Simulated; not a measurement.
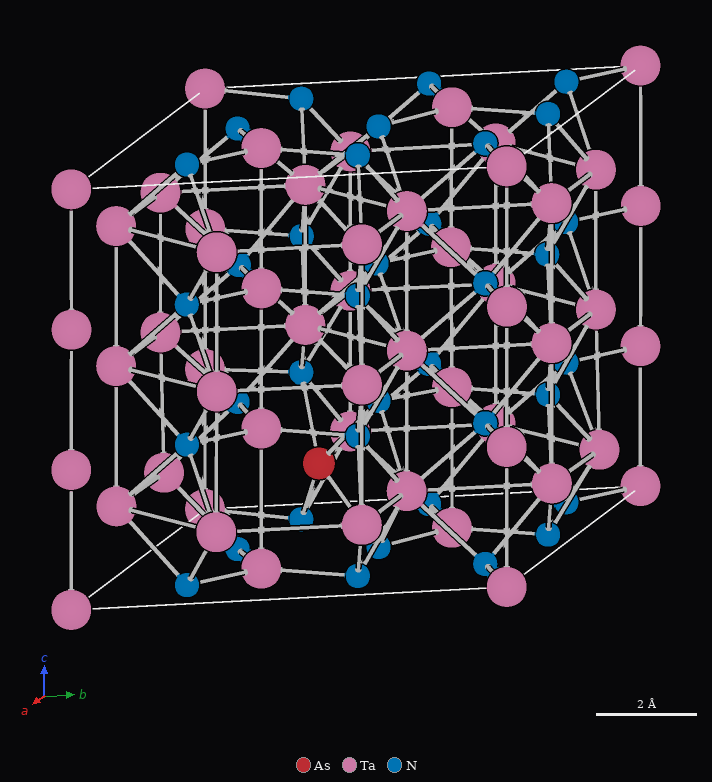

The structure (ball-and-stick view of the cell of the calculation, seen slightly off an axis). An atom can appear more than once, as a periodic image.

Single-point calculation, with input and output: Ta₂₆AsN₂₇ (part 1 of 2)

System: Ta₂₆AsN₂₇ (defect cell, 54 atoms in the cell).
Method: DFT PBE, scalar-relativistic, plane waves, PAW, spin-polarised.

The structure derives from an entry of the Crystallography Open Database.

### Input file
```yaml
crystal:
  lattice:
    - [7.794, 4.499868, 0.0]
    - [-7.794, 4.499868, 0.0]
    - [0.0, 0.0, 8.733]
  atoms:
    - { symbol: As, position: [0.3231541812, 0.3593892885, 0.1665141589], spin: 0.2 }
    - { symbol: Ta, position: [0.3339168312, 0.3315960212, 0.4999383208] }
    - { symbol: Ta, position: [0.3338323322, 0.3316124461, 0.8328740384] }
    - { symbol: Ta, position: [0.6670191957, 1.93778e-05, 0.1664128614] }
    - { symbol: Ta, position: [0.6668029065, -0.0007569755, 0.4999363491] }
    - { symbol: Ta, position: [0.6667255283, -0.0008068257, 0.8328751433] }
    - { symbol: Ta, position: [0.0013016375, 0.6662672225, 0.1664140358] }
    - { symbol: Ta, position: [0.0008896084, 0.6664827018, 0.4995032863] }
    - { symbol: Ta, position: [0.0008509277, 0.6664500768, 0.8333160559] }
    - { symbol: Ta, position: [0.3352931327, 1.007431602, 0.1664424109] }
    - { symbol: Ta, position: [0.3348156226, 0.9990538685, 0.5001572642] }
    - { symbol: Ta, position: [0.3347723154, 0.9991073212, 0.8326813843] }
    - { symbol: Ta, position: [0.6678384122, 0.6666715726, 0.1664450696] }
    - { symbol: Ta, position: [0.6681478261, 0.6672829305, 0.5003510553] }
    - { symbol: Ta, position: [0.6681215098, 0.66729641, 0.8324448506] }
    - { symbol: Ta, position: [-0.0005672338, 0.3312967544, 0.1663921453] }
    - { symbol: Ta, position: [-0.0014022578, 0.332006783, 0.500736708] }
    - { symbol: Ta, position: [-0.0014919412, 0.3319607549, 0.83201569] }
    - { symbol: Ta, position: [-0.0002019377, -0.0015521352, 5.88992e-05] }
    - { symbol: Ta, position: [-8.00297e-05, -0.0015165691, 0.3328144374] }
    - { symbol: Ta, position: [0.000329953, -0.0007574661, 0.666408207] }
    - { symbol: Ta, position: [0.3344984925, 0.6683987341, -0.0006682178] }
    - { symbol: Ta, position: [0.3345088557, 0.6683992913, 0.3334925614] }
    - { symbol: Ta, position: [0.333844492, 0.6659664934, 0.6663386533] }
    - { symbol: Ta, position: [0.6654872546, 0.3321042316, -0.0001314606] }
    - { symbol: Ta, position: [0.6656458402, 0.3321556758, 0.3329781768] }
    - { symbol: Ta, position: [0.6669580721, 0.3330244493, 0.6664655451] }
    - { symbol: "N", position: [0.1320921432, 0.8689586607, 0.0004314275] }
    - { symbol: "N", position: [0.132146957, 0.8689563873, 0.3324048352] }
    - { symbol: "N", position: [0.1308747481, 0.8680075147, 0.6664203605] }
    - { symbol: "N", position: [0.4678871253, 0.5407657225, -0.0073771132], spin: 0.2 }
    - { symbol: "N", position: [0.4679344504, 0.540850641, 0.3400102219], spin: 0.2 }
    - { symbol: "N", position: [0.4655697123, 0.5357451281, 0.6663798744] }
    - { symbol: "N", position: [0.7972564822, 0.2020414378, -0.0005771603] }
    - { symbol: "N", position: [0.7973692115, 0.2020274981, 0.3333921623] }
    - { symbol: "N", position: [0.7966115602, 0.2013259738, 0.6664295626] }
    - { symbol: "N", position: [0.4063602325, 0.1982706427, -0.0085508745], spin: 0.2 }
    - { symbol: "N", position: [0.4065427901, 0.1983315432, 0.3414769437], spin: 0.2 }
    - { symbol: "N", position: [0.405535453, 0.2009765755, 0.6665052884] }
    - { symbol: "N", position: [0.7384350821, 0.8688587388, -0.0007782576] }
    - { symbol: "N", position: [0.7385079233, 0.868859992, 0.3335795219] }
    - { symbol: "N", position: [0.7388546483, 0.8690346127, 0.6663694264] }
    - { symbol: "N", position: [0.0721001927, 0.5353038796, -0.0001286671] }
    - { symbol: "N", position: [0.072167592, 0.5353606497, 0.3329079719] }
    - { symbol: "N", position: [0.0720415065, 0.5356690292, 0.6663916562] }
    - { symbol: "N", position: [0.1243065136, 0.2578401718, -0.0084652798], spin: 0.2 }
    - { symbol: "N", position: [0.1244626138, 0.2578952993, 0.3412958059], spin: 0.2 }
    - { symbol: "N", position: [0.1303109827, 0.2607946968, 0.666343363] }
    - { symbol: "N", position: [0.4650424029, 0.9292480319, 0.000132216] }
    - { symbol: "N", position: [0.4651022996, 0.9292391626, 0.3327217827] }
    - { symbol: "N", position: [0.4652599189, 0.9272985525, 0.6664483238] }
    - { symbol: "N", position: [0.7981649805, 0.5947255384, -7.9534e-06] }
    - { symbol: "N", position: [0.7982526165, 0.5947622519, 0.332829538] }
    - { symbol: "N", position: [0.7989665578, 0.5948768289, 0.6664020871] }
magnetization:
  spin_polarized: true
basis:
  ecutwfc: 420
  fft_grid_basis: typed
kpoints:
  mp_grid: { grid: [3, 3, 2] }
hamiltonian:
  xc: pbe
  pseudopotentials: { kind: paw }
scf:
  occupations: { method: gaussian, width: 0.05 }
output:
  forces: true
  stress: false
  eigenvalues: true
  bader: true
  write_density: true
  volumetric_format: npy
  populations: true
```

Run on 8 threads of Intel Xeon (Granite Rapids), 32 GiB of memory available, shared host.

Launched with:
```bash
dft run input.yaml --threads 8 --pin off --max-ram 16384MiB --backend cpu --events-out ev --progress --plain --runs-dir out
```

### What the program printed
```
Engine: dft, x86_64-unknown-linux-gnu
Pseudopotentials: kind: paw
Pseudopotential: As, paw, valence charge 15, recommended cutoff 420 eV (normal), As.paw
Pseudopotential: Ta, paw, valence charge 13, recommended cutoff 420 eV (normal), Ta.paw
Pseudopotential: N, paw, valence charge 5, recommended cutoff 420 eV (normal), N.paw
Functional definition: PBE
  parameter kappa = 0.804
  parameter beta = 0.06672455060314922
  exchange = pbe_x(kappa = kappa, mu = beta*pi^2/3)
  correlation = pbe_c(beta = beta)
Crystal: 54 atoms, lattice volume = 612.567 Å³
Basis set: ecut = 420 eV, 11897 PW (Γ), exchange–correlation on 128×128×120 points (8 copies of the dense FFT grid, shifted against one another)
Bands: 299, of which v1, the nominal top of the filled ones, is band 244 counted from 1 (243 counted from 0)
Symmetry: 1 space group operations
Space group: P1 (ITA 1), of the structure as read, at distance tolerance 8.5e-5 Å
Magnetic group: BNS 1.1 (UNI 1), of the structure as read, at distance tolerance 8.5e-5 Å
k-points: 10 of 18 (time reversal used)
Non-local potential: As, projectors of the file, l = 0: 2, l = 1: 2, l = 2: 3, l = 3: 1
Non-local potential: Ta, projectors of the file, l = 0: 3, l = 1: 2, l = 2: 2, l = 3: 1
Non-local potential: N, projectors of the file, l = 0: 2, l = 1: 2, l = 2: 1
PAW form: soft (Blöchl's): semilocal exchange-correlation on the pseudo side does not see the compensation charge
PAW one-centre angular grid: As, 590 points (default); XC on 64 Gauss nodes
PAW one-centre angular grid: Ta, 590 points (default); XC on 64 Gauss nodes
PAW one-centre angular grid: N, 110 points (default); XC on 64 Gauss nodes
Initial density: superposition of atomic densities (chi_scale 0.1, normalization cell, long waves kept (reshape's long-wave potential 0.26 eV rms))
Starting moments: Σ|m| = 1.4 μB on 7 of 54 sites
Initial wavefunctions: pseudopotential atomic-orbital guess
Functional: x = pbe(κ = 0.804, μ = 0.2195149727645171), c = pbe(β = 0.06672455060314922)
SCF iter   1: F=—  HF=-273510.317098 eV  |F-HF|=—  |Δ(HF+E_count)|=         —  Δρ=3.93e-2 (↑3.93e-2 ↓3.76e-2)  dr2=9.57e1  dr2_m=1.08e-1  M=0.011 μB ∫|m|=0.230 μB  β_m=0.30  ethr=3.10e-3  ⟨swp⟩=6.3  Hψ=22053  notcnv=0  defer=311
Mixer restart at iter 1: flushing history
preconditioner: auto → Resta (q_TF=auto, 2.627 Å⁻¹)  ε∞=7.4  [insulator: Δε(μ)=0.208 eV  Ē_g=9.757 eV  σ=0.050 eV  W_gap=0.80  n_scr=198 (ndim 8)  ℏωp=24.7 eV  f_vac=0.000  D(μ)=4.95/eV (n_scr^D=20)  ε∞_Penn≈7.4]
spin=Collinear: Resta preconditioning applied to the charge; magnetization (m = ρ↑ − ρ↓) channel mixes plain (no charge-response kernel on spin).
SCF iter   2: F=—  HF=-273504.879228 eV  |F-HF|=—  |Δ(HF+E_count)|=    5.44e0  Δρ=2.20e-2 (↑2.17e-2 ↓2.20e-2)  dr2=1.96e1  dr2_m=5.83e-2  M=0.015 μB ∫|m|=0.164 μB  β_m=0.43  ethr=3.10e-3  ⟨swp⟩=3.0  Hψ=9388  notcnv=0  defer=956
preconditioner: auto → Kerker (q_TF=auto, 2.627 Å⁻¹)  [metal: Δε(μ)=0.002 eV  Ē_g=9.605 eV  σ=0.050 eV  W_gap=0.02  n_scr=198 (ndim 8)  ℏωp=24.7 eV  f_vac=0.000  D(μ)=13.53/eV (n_scr^D=70)]
spin=Collinear: Kerker preconditioning applied to the charge; magnetization (m = ρ↑ − ρ↓) channel mixes plain (no charge-response kernel on spin).
SCF iter   3: F=—  HF=-273515.692248 eV  |F-HF|=—  |Δ(HF+E_count)|=    1.08e1  Δρ=1.25e-2 (↑1.15e-2 ↓1.25e-2)  dr2=3.32e0  dr2_m=1.21e-2  M=0.002 μB ∫|m|=0.091 μB  β_m=0.71  ethr=3.10e-3  ⟨swp⟩=3.1  Hψ=8702  notcnv=0  defer=955
SCF iter   4: F=—  HF=-273519.976622 eV  |F-HF|=—  |Δ(HF+E_count)|=    4.28e0  Δρ=3.05e-3 (↑3.05e-3 ↓2.99e-3)  dr2=3.65e-1  dr2_m=5.23e-5  M=-0.001 μB ∫|m|=0.021 μB  β_m=0.67  ethr=6.81e-4  ⟨swp⟩=3.5  Hψ=11199  notcnv=0  defer=947
SCF iter   5: F=—  HF=-273519.989670 eV  |F-HF|=—  |Δ(HF+E_count)|=   1.30e-2  Δρ=1.54e-3 (↑1.54e-3 ↓1.51e-3)  dr2=9.35e-2  dr2_m=1.56e-5  M=-0.001 μB ∫|m|=0.011 μB  β_m=0.75  ethr=7.48e-5  ⟨swp⟩=2.3  Hψ=10791  notcnv=0  defer=947
SCF iter   6: F=—  HF=-273520.018265 eV  |F-HF|=—  |Δ(HF+E_count)|=   2.86e-2  Δρ=4.21e-4 (↑4.13e-4 ↓4.21e-4)  dr2=8.15e-3  dr2_m=4.65e-6  M=-0.000 μB ∫|m|=0.004 μB  β_m=0.77  ethr=1.92e-5  ⟨swp⟩=2.0  Hψ=10342  notcnv=0  defer=947
SCF iter   7: F=—  HF=-273520.017464 eV  |F-HF|=—  |Δ(HF+E_count)|=   8.01e-4  Δρ=1.50e-4 (↑1.50e-4 ↓1.49e-4)  dr2=6.92e-4  dr2_m=3.98e-8  M=-0.000 μB ∫|m|=0.001 μB  β_m=0.88  ethr=1.67e-6  ⟨swp⟩=2.0  Hψ=10342  notcnv=0  defer=947
SCF iter   8: F=—  HF=-273520.017726 eV  |F-HF|=—  |Δ(HF+E_count)|=   2.62e-4  Δρ=5.70e-5 (↑5.70e-5 ↓5.69e-5)  dr2=1.07e-4  dr2_m=6.39e-9  M=-0.000 μB ∫|m|=0.000 μB  β_m=0.92  ethr=1.42e-7  ⟨swp⟩=2.0  Hψ=10389  notcnv=0  defer=947
SCF iter   9: F=—  HF=-273520.017719 eV  |F-HF|=—  |Δ(HF+E_count)|=   6.49e-6  Δρ=2.35e-5 (↑2.35e-5 ↓2.32e-5)  dr2=1.76e-5  dr2_m=1.79e-9  M=0.000 μB ∫|m|=0.000 μB  β_m=0.87  ethr=2.20e-8  ⟨swp⟩=2.0  Hψ=10342  notcnv=0  defer=947
SCF iter  10: F=—  HF=-273520.017744 eV  |F-HF|=—  |Δ(HF+E_count)|=   2.49e-5  Δρ=7.77e-6 (↑7.51e-6 ↓7.77e-6)  dr2=1.81e-6  dr2_m=1.09e-9  M=0.000 μB ∫|m|=0.000 μB  β_m=0.87  ethr=3.60e-9  ⟨swp⟩=2.0  Hψ=10342  notcnv=0  defer=947
SCF iter  11: F=—  HF=-273520.017745 eV  |F-HF|=—  |Δ(HF+E_count)|=   8.07e-7  Δρ=2.30e-6 (↑2.30e-6 ↓2.28e-6)  dr2=1.57e-7  dr2_m=5.48e-11  M=0.000 μB ∫|m|=0.000 μB  β_m=0.93  ethr=3.71e-10  ⟨swp⟩=2.0  Hψ=8673  notcnv=0  defer=947
SCF iter  12: F=-273520.017745 eV  HF=-273520.017745 eV  |F-HF|=3.49e-8  |Δ(HF+E_count)|=   2.34e-8  Δρ=1.02e-6 (↑1.02e-6 ↓1.01e-6)  dr2=4.41e-8  dr2_m=3.83e-12  M=0.000 μB ∫|m|=0.000 μB  ethr=2.05e-11  ⟨swp⟩=12.3  Hψ=30037  notcnv=0
SCF 1 converged in 12 iterations: F = -273520.017745 eV  dr2 = 4.41e-8
  greatest PAW one-centre occupation: 1.000 electrons in one spin orbital (limit 2), on the As atom at site 0 (counted from 0), in its partial waves of l = 2
```

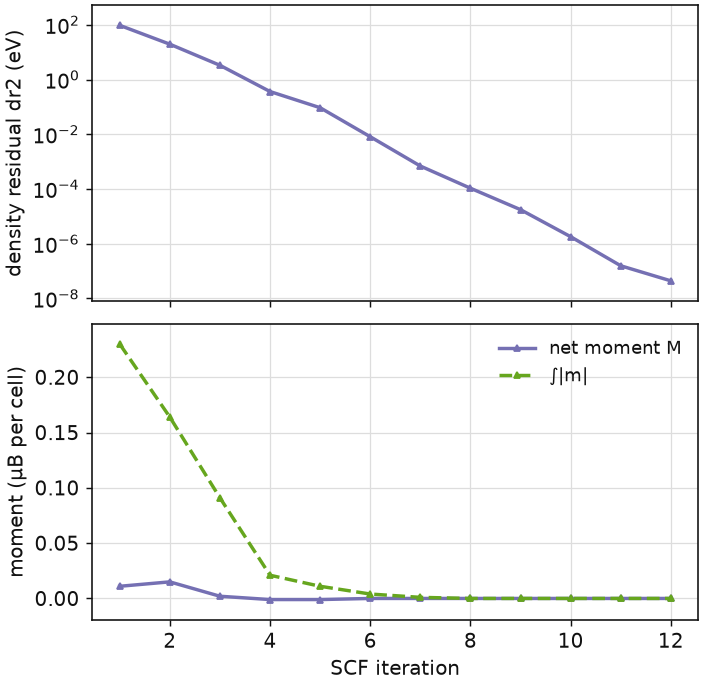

Convergence of the self-consistent field: density residual dr2 and magnetic moment against the SCF iteration. The residual falls at every step. The net moment stays at 0.0 μB per cell, and ∫|m| falls to zero.

```
WARN: the starting moments were not kept: the SCF closed with an absolute magnetisation of 7.1e-6 μB, where they sum to 1.4 μB in size (7 sites). That is at most 0.1 of that sum. Measured as dr2_m measures the in/out step, that magnetisation stands 1.0e-12 eV from none, at or under the dr2_threshold of 1.0e-7 eV: it is no larger than a step whose dr2_m would equal this threshold. The system may hold no moment; this SCF shows only that its start led to no more than that. To try another start: raise the starting moments (crystal.atoms[].spin, magnetization.per_species, magnetization.initial_magnetization, or on a non-collinear deck that types none of these the spinor_matrix: blocks that start its atoms; where the total moment is fixed, keep their sum and leave initial_magnetization as it is; typed ones take the place of any that the run laid by itself, positive ones on a crystal's lanthanoids without a Hubbard term where scf.initial_density.shell_occupations: [] is typed) or, if the notice of its spin-set hold's release reads "site moments contracting" or "site moments show no strong build", lengthen the hold (scf.mixing.spin_hold: { on: { confirm: 4 } }). Each may lead to a state that holds a moment. A second SCF, from the converged charge density, with the starting moments and any scf.initial_density.shell_occupations laid on it anew, would have followed, and was not run: the deck does not ask for one (magnetization.retry_lost_moments is false, the default). To let it run, set magnetization.retry_lost_moments: true and run the deck again, where that key's refused combinations let it; where memory then withholds it, that run's warning says so.
SCF converged after 12 iterations
Magnetization: 0.0000 μB (244.0000 up, 244.0000 down)
Absolute magnetization: 0.0000 μB (∫|ρ↑−ρ↓|, with the PAW one-centre terms)
Spin contamination: 0.0000 ħ² per cell (⟨S²⟩ above its minimum at these occupations)
Per-site moments (μB) at R_I (Å): [(-5.4504261283003214e-8, 0.8782028049002615), (1.6488451184528635e-7, 0.8813004241987488), (1.7473068225288305e-7, 0.8815573777317767), (-5.672932505531666e-8, 0.8904477707274093), (-2.681731376092343e-8, 0.8894470758600442), (-2.863317886321701e-8, 0.8890639587284215), (-4.402641956173516e-8, 0.8904846122874244), (-3.1707241033958465e-8, 0.8905671188131863), (-2.7170316333720184e-8, 0.8906015584144134), (1.217108212558549e-7, 0.8843134096542817), (3.260200917654265e-8, 0.8648498557931005), (3.237866094803306e-8, 0.8648223427753812), (9.163506604280979e-8, 0.8911588894477307), (2.5788699515354946e-8, 0.8703550513403876), (3.0334880563789644e-8, 0.870052656037403), (1.1891756864695375e-7, 0.8915920668577204), (2.4953051011852004e-8, 0.8674560313567711), (2.5444346894250545e-8, 0.8674903564805522), (6.779637083468318e-8, 0.8347400938935107), (6.902287752268788e-8, 0.8347951806396772), (-4.7724327966397776e-8, 0.8406519536100432), (8.601179850881601e-8, 0.8386420878162126), (9.233796803772881e-8, 0.8386115515574971), (-5.0006204358854994e-8, 0.84019380246063), (6.119889197871254e-8, 0.8338024678506603), (7.243187728884377e-8, 0.833736088904035), (-4.7244101016480884e-8, 0.8402616808286334), (-1.506502896510157e-8, 0.8416569790110964), (-1.4029448527934596e-8, 0.8415619674371477), (7.241890170641746e-9, 0.8416296237709755), (-2.7424678434320414e-7, 0.8396070196575858), (-2.6956391984165827e-7, 0.839438050348569), (-2.3536534873095808e-8, 0.842169460731293), (-1.4807572840320767e-8, 0.8418039849521294), (-2.1016826730175077e-8, 0.8418658044215365), (-4.48923732921939e-9, 0.8402616808286334), (-3.262620037993868e-7, 0.8338024678506603), (-3.237786535101222e-7, 0.833736088904035), (-2.1833255717257778e-8, 0.8404949146681594), (-1.7249164895857184e-8, 0.8403037127225926), (-2.030338018626008e-8, 0.8404603949626627), (8.502613252925376e-10, 0.8406519536100432), (-1.1878472359687434e-8, 0.8436486869621584), (-1.5972703455841856e-8, 0.843464859241838), (-1.6975656656184364e-9, 0.8417061523665685), (-2.6644906901566356e-7, 0.8347400938935107), (-2.7104705097295146e-7, 0.8347951806396772), (-1.4548132077100138e-8, 0.8409019551763027), (-1.6109395584710492e-8, 0.8386420878162126), (-1.9043579011902206e-8, 0.8386115515574971), (1.781006045141159e-9, 0.84019380246063), (-7.300465429676738e-9, 0.8443494369352766), (-1.1896159409311409e-8, 0.8443007448900727), (9.846440078730196e-9, 0.8418715659910905)]
Free energy (F): -273520.017745 eV
Harris-Foulkes:  -273520.017745 eV  (|F-HF|=3.49e-8)
Internal energy: -273520.014420 eV  (E = F + TS)
E sigma→0 (E₀):  -273520.016083 eV
Entropy (-TS):   -0.003325 eV (-0.062 meV/atom)
Fermi energy:    19.371995 eV
--- Per-component energies (eV) ---
  E_band       = -2037.963158
  E_kinetic    = 13228.715460
  E_local      = -19215.910943  (includes V_loc(G=0)·N_el)
  E_nonlocal   = 940.576004
  E_hartree    = 6870.259410
  E_xc         = -7415.687371
  E_vxc        = -7493.742839  (∫ρ·V_xc dr)
  E_paw        = -223594.959818  (= ΣΔE_a)
  E_vpaw       = -3238.128760  (= ΣTr[D̂ρ^β])
  E_aug_tail   = 0.007430  (compensation charges beyond the density's cutoff)
  E_ewald      = -44333.014592
  E_smearing   = -0.003325  (= −TS)
  E_closure    = -0.000000  (closes the sum)
  Σ components = -273520.017745   (vs F -273520.017745, Δ=0.00e0)
--- Forces (eV/Å), atoms counted from 1 ---
  atom   1  As     0.04592837     0.01450560    -0.00617172
  atom   2  Ta     0.00122874     0.00664034     0.00235669
  atom   3  Ta     0.00404411     0.00101477     0.00633605
  atom   4  Ta    -0.00233134     0.01046283    -0.00138548
  atom   5  Ta    -0.00383755    -0.00489101     0.00392719
  atom   6  Ta    -0.00459670     0.00320982     0.00019797
  atom   7  Ta    -0.02988770     0.00900347    -0.00498285
  atom   8  Ta    -0.00379963    -0.00193721    -0.01268796
  atom   9  Ta    -0.00617902     0.00184612     0.01464394
  atom  10  Ta     0.01966517    -0.03543490    -0.00420652
  atom  11  Ta     0.00558202     0.00540268     0.00563414
  atom  12  Ta     0.01654284    -0.00498753     0.00666517
  atom  13  Ta     0.01569892     0.00210342    -0.01771933
  atom  14  Ta     0.00782584    -0.00621553    -0.00325070
  atom  15  Ta     0.01142624    -0.00656185     0.00177998
  atom  16  Ta     0.01162669    -0.01703731    -0.00066988
  atom  17  Ta     0.00855201     0.00009264    -0.00148252
  atom  18  Ta     0.01364281     0.00637313     0.01313467
  atom  19  Ta     0.00354316     0.01045900    -0.00059901
  atom  20  Ta    -0.00640137    -0.00272047    -0.00666256
  atom  21  Ta     0.00580686    -0.01750605    -0.00083130
  atom  22  Ta    -0.01043609     0.00522362    -0.02418261
  atom  23  Ta    -0.01493750     0.01259977     0.01702120
  atom  24  Ta    -0.01456520     0.00830614     0.01039307
  atom  25  Ta    -0.00786459     0.00685862    -0.00206624
  atom  26  Ta    -0.01035201    -0.00183182     0.00521159
  atom  27  Ta     0.00513591     0.01281175    -0.00530045
  atom  28  N      0.00980633    -0.00267630     0.00613475
  atom  29  N      0.00936647    -0.00109316    -0.00485273
  atom  30  N     -0.00506502     0.00351815    -0.00049563
  atom  31  N     -0.01811022     0.01685458    -0.00796590
  atom  32  N     -0.00428338     0.00581767     0.03349961
  atom  33  N     -0.01304481     0.00126550     0.00054591
  atom  34  N      0.00645466    -0.00210366    -0.01269873
  atom  35  N     -0.00099008    -0.00299218     0.01139589
  atom  36  N     -0.00850285     0.00490698    -0.00503759
  atom  37  N     -0.01452022     0.00181993    -0.00220937
  atom  38  N     -0.01701058    -0.00719407    -0.00661607
  atom  39  N      0.01085158     0.00048015    -0.01394504
  atom  40  N     -0.00486814    -0.01097423    -0.00110019
  atom  41  N     -0.00848852    -0.00619873     0.00724146
  atom  42  N      0.00238940     0.01316808     0.00434279
  atom  43  N      0.00595413     0.00750596    -0.00173793
  atom  44  N      0.00537591    -0.00283228     0.00368975
  atom  45  N     -0.00121145     0.00533438     0.00006230
```

Time and hardware: the run behind this (54 atoms in its input) needed 2.4 min on 8 threads of Intel Xeon 6975P-C (Granite Rapids). The machine was shared with other jobs. The program was a development build.
